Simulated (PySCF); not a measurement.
# AlH3Cl− (SMILES [AlH3-][Cl]): PBE0/STO-3G

Aim: the energy change on altering one bond length of AlH3Cl− at PBE0/STO-3G, from 2 runs. Input form: a Python script.

Program for the calculation: PySCF 2.14.0.

12 further runs of the same task are left out: 1 that didn't finish, 11 set aside as unsound or not needed.

## Step 1: Starting point

AlH3Cl−: 5 atoms, total charge -1, spin state singlet. SMILES: `[AlH3-][Cl]`. Geometry: a GFN2-xTB relaxation, a rough one for these elements and not checked as a minimum.

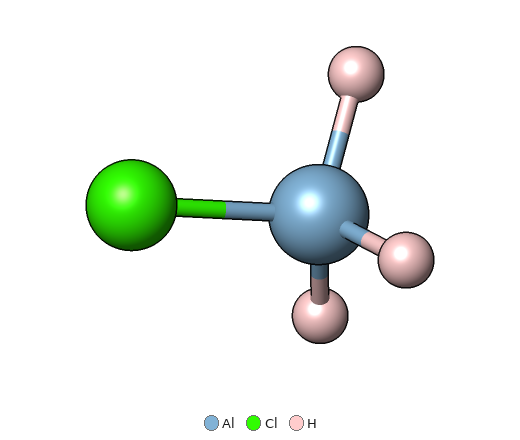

The structure, seen from a chosen angle (aluminium light blue, chlorine green, hydrogen pink).

## Step 2: A single-point energy at PBE0/STO-3G

Input file calc.py:

```python
# [AlH3-][Cl]
from pyscf import gto, dft

mol = gto.M(
    atom='''
Al       0.109160      -0.000440      -0.082500
Cl      -1.562720      -0.002110       1.184250
H        0.226090       1.478490      -0.704190
H       -0.160190      -1.106410      -1.218300
H        1.387660      -0.369540       0.820730
''',
    verbose=3,
    charge=-1,
    max_memory=1860,
    basis='sto-3g',
)

ks = dft.RKS(mol)
ks.xc = 'pbe0'
ks.conv_tol = 1e-10
ks.grids.level = 5
ks.kernel()
if not ks.converged:
    ks = ks.newton().run(ks.mo_coeff, ks.mo_occ)

energy = ks.e_tot
print('Final energy', energy)
```

The run is started by

```sh
OMP_NUM_THREADS=1 python calc.py
```

Log:

```text
converged SCF energy = -696.233732164341
Final energy -696.2337321643414
```

Wall time 3.9 s (1 thread of Arm Neoverse N1, shared host); peak memory 0.21 GiB.

## Step 3: The distorted shape at the same level

Input file job.py:

```python
from pyscf import gto, dft

mol = gto.M(
    atom='''
Al     0.085778    -0.296180     0.041819
Cl    -1.586102    -0.297850     1.308569
H      0.226090     1.478490    -0.704190
H     -0.183572    -1.402150    -1.093981
H      1.364278    -0.665280     0.945049
''',
    charge=-1,
    basis='sto-3g',
    verbose=4,
    max_memory=1860,
)

mf = dft.RKS(mol, xc='pbe0')
mf.conv_tol = 1e-10
mf.grids.level = 5
mf.kernel()
if not mf.converged:
    mf = mf.newton().run(mf.mo_coeff, mf.mo_occ)

e_tot = mf.e_tot
print(f'total energy: {e_tot:.8f} hartree')
```

The run is started by

```sh
OMP_NUM_THREADS=1 python job.py
```

Log:

```text
PySCF version 2.14.0

[INPUT] num. atoms = 5
[INPUT] num. electrons = 34
[INPUT] charge = -1
[INPUT] spin (= nelec alpha-beta = 2S) = 0
[INPUT] symmetry False subgroup None
[INPUT] Mole.unit = angstrom
[INPUT] Symbol           X                Y                Z      unit          X                Y                Z       unit  Magmom
[INPUT]  1 Al     0.085778000000  -0.296180000000   0.041819000000 AA    0.162096927513  -0.559699083574   0.079026456803 Bohr   0.0
[INPUT]  2 Cl    -1.586102000000  -0.297850000000   1.308569000000 AA   -2.997298385625  -0.562854926202   2.472837025096 Bohr   0.0
[INPUT]  3 H      0.226090000000   1.478490000000  -0.704190000000 AA    0.427248179503   2.793941177908  -1.330726239657 Bohr   0.0
[INPUT]  4 H     -0.183572000000  -1.402150000000  -1.093981000000 AA   -0.346900804139  -2.649679485559  -2.067324475478 Bohr   0.0
[INPUT]  5 H      1.364278000000  -0.665280000000   0.945049000000 AA    2.578111777769  -1.257196996151   1.785883784294 Bohr   0.0

nuclear repulsion = 77.2189974519587
number of shells = 13
number of NR pGTOs = 63
number of NR cGTOs = 21
basis = sto-3g
ecp = {}

******** <class 'pyscf.dft.rks.RKS'> ********
method = RKS
initial guess = minao
damping factor = 0
level_shift factor = 0
DIIS = <class 'pyscf.scf.diis.CDIIS'>
diis_start_cycle = 1
diis_space = 8
diis_damp = 0
SCF conv_tol = 1e-10
SCF conv_tol_grad = None
SCF max_cycles = 50
direct_scf = True
direct_scf_tol = 1e-13
XC library pyscf.dft.libxc version 7.0.0
    S. Lehtola, C. Steigemann, M. J.T. Oliveira, and M. A.L. Marques.,  SoftwareX 7, 1–5 (2018)
XC functionals = pbe0
radial grids:
    Treutler-Ahlrichs [JCP 102, 346 (1995); DOI:10.1063/1.469408] (M4) radial grids

becke partition: Becke, JCP 88, 2547 (1988); DOI:10.1063/1.454033
pruning grids: <function nwchem_prune>
grids dens level: 5
symmetrized grids: False
atomic radii adjust function: <function treutler_atomic_radii_adjust>
small_rho_cutoff = 0
Set gradient conv threshold to 1e-05
Initial guess from minao.
tot grids = 156720
init E= -695.581006466125
  HOMO = -0.281196802766102  LUMO = 0.0983586417926011  gap/eV = 10.32823
cycle= 1 E= -696.179738448509  delta_E= -0.599  |g|= 0.187  |ddm|= 2.13
  HOMO = 0.0743769198609857  LUMO = 0.475637540943492  gap/eV = 10.91886
cycle= 2 E= -696.189834064207  delta_E= -0.0101  |g|= 0.122  |ddm|= 0.581
  HOMO = 0.0705345279934603  LUMO = 0.49050962858706  gap/eV = 11.42810
cycle= 3 E= -696.195731521279  delta_E= -0.0059  |g|= 0.0105  |ddm|= 0.227
  HOMO = 0.0738081149519968  LUMO = 0.4923168738629  gap/eV = 11.38820
cycle= 4 E= -696.195796257716  delta_E= -6.47e-05  |g|= 0.00123  |ddm|= 0.0277
  HOMO = 0.0731187919036209  LUMO = 0.492052272105883  gap/eV = 11.39976
cycle= 5 E= -696.19579729033  delta_E= -1.03e-06  |g|= 0.000263  |ddm|= 0.00396
  HOMO = 0.0732060372466768  LUMO = 0.492094204359248  gap/eV = 11.39853
cycle= 6 E= -696.195797336229  delta_E= -4.59e-08  |g|= 9.16e-06  |ddm|= 0.000704
  HOMO = 0.0732074278117841  LUMO = 0.492093780622544  gap/eV = 11.39848
cycle= 7 E= -696.195797336277  delta_E= -4.73e-11  |g|= 5.84e-07  |ddm|= 2.22e-05
  HOMO = 0.0732075984111898  LUMO = 0.492093998213347  gap/eV = 11.39848
Extra cycle  E= -696.195797336275  delta_E= 2.05e-12  |g|= 3.95e-07  |ddm|= 1.81e-06
converged SCF energy = -696.195797336275
total energy: -696.19579734 hartree
```

Run time: 3.9 s. Hardware: 1 thread of Arm Neoverse N1, shared host; peak memory 0.21 GiB.

## Step 4: Outcome

Level: PBE0/STO-3G.

```
                                                              quantity          value
                                             first shape: total energy  -696.23373 Eh
                                              first shape: HOMO energy        1.42 eV
                                              first shape: LUMO energy       15.37 eV
    first shape: HOMO–LUMO gap (to an unbound level, set by the basis)       13.95 eV
                                         distorted shape: total energy  -696.19580 Eh
                                          distorted shape: HOMO energy        1.99 eV
                                          distorted shape: LUMO energy       13.39 eV
distorted shape: HOMO–LUMO gap (to an unbound level, set by the basis)       11.40 eV
    energy change with the Al1–H3 bond stretched from 1.609 to 1.930 Å       1.032 eV
```

In words: With the Al1–H3 bond stretched from 1.609 to 1.930 Å the energy rises by 1.03 eV (24 kcal/mol). The first shape isn't relaxed at this level, so the change isn't measured from a minimum. The minimal basis adds a large error of its own. Mulliken charges (first shape) run from -0.63 on Cl2 to +0.64 on Al1; they depend strongly on the basis. The HOMO (first shape) lies at positive energy, 1.42 eV; only total energies tell whether the electron is bound. Mulliken charges (distorted shape) run from -0.61 on Cl2 to +0.64 on Al1. The HOMO (distorted shape) lies at positive energy, 1.99 eV; only total energies tell whether the electron is bound.
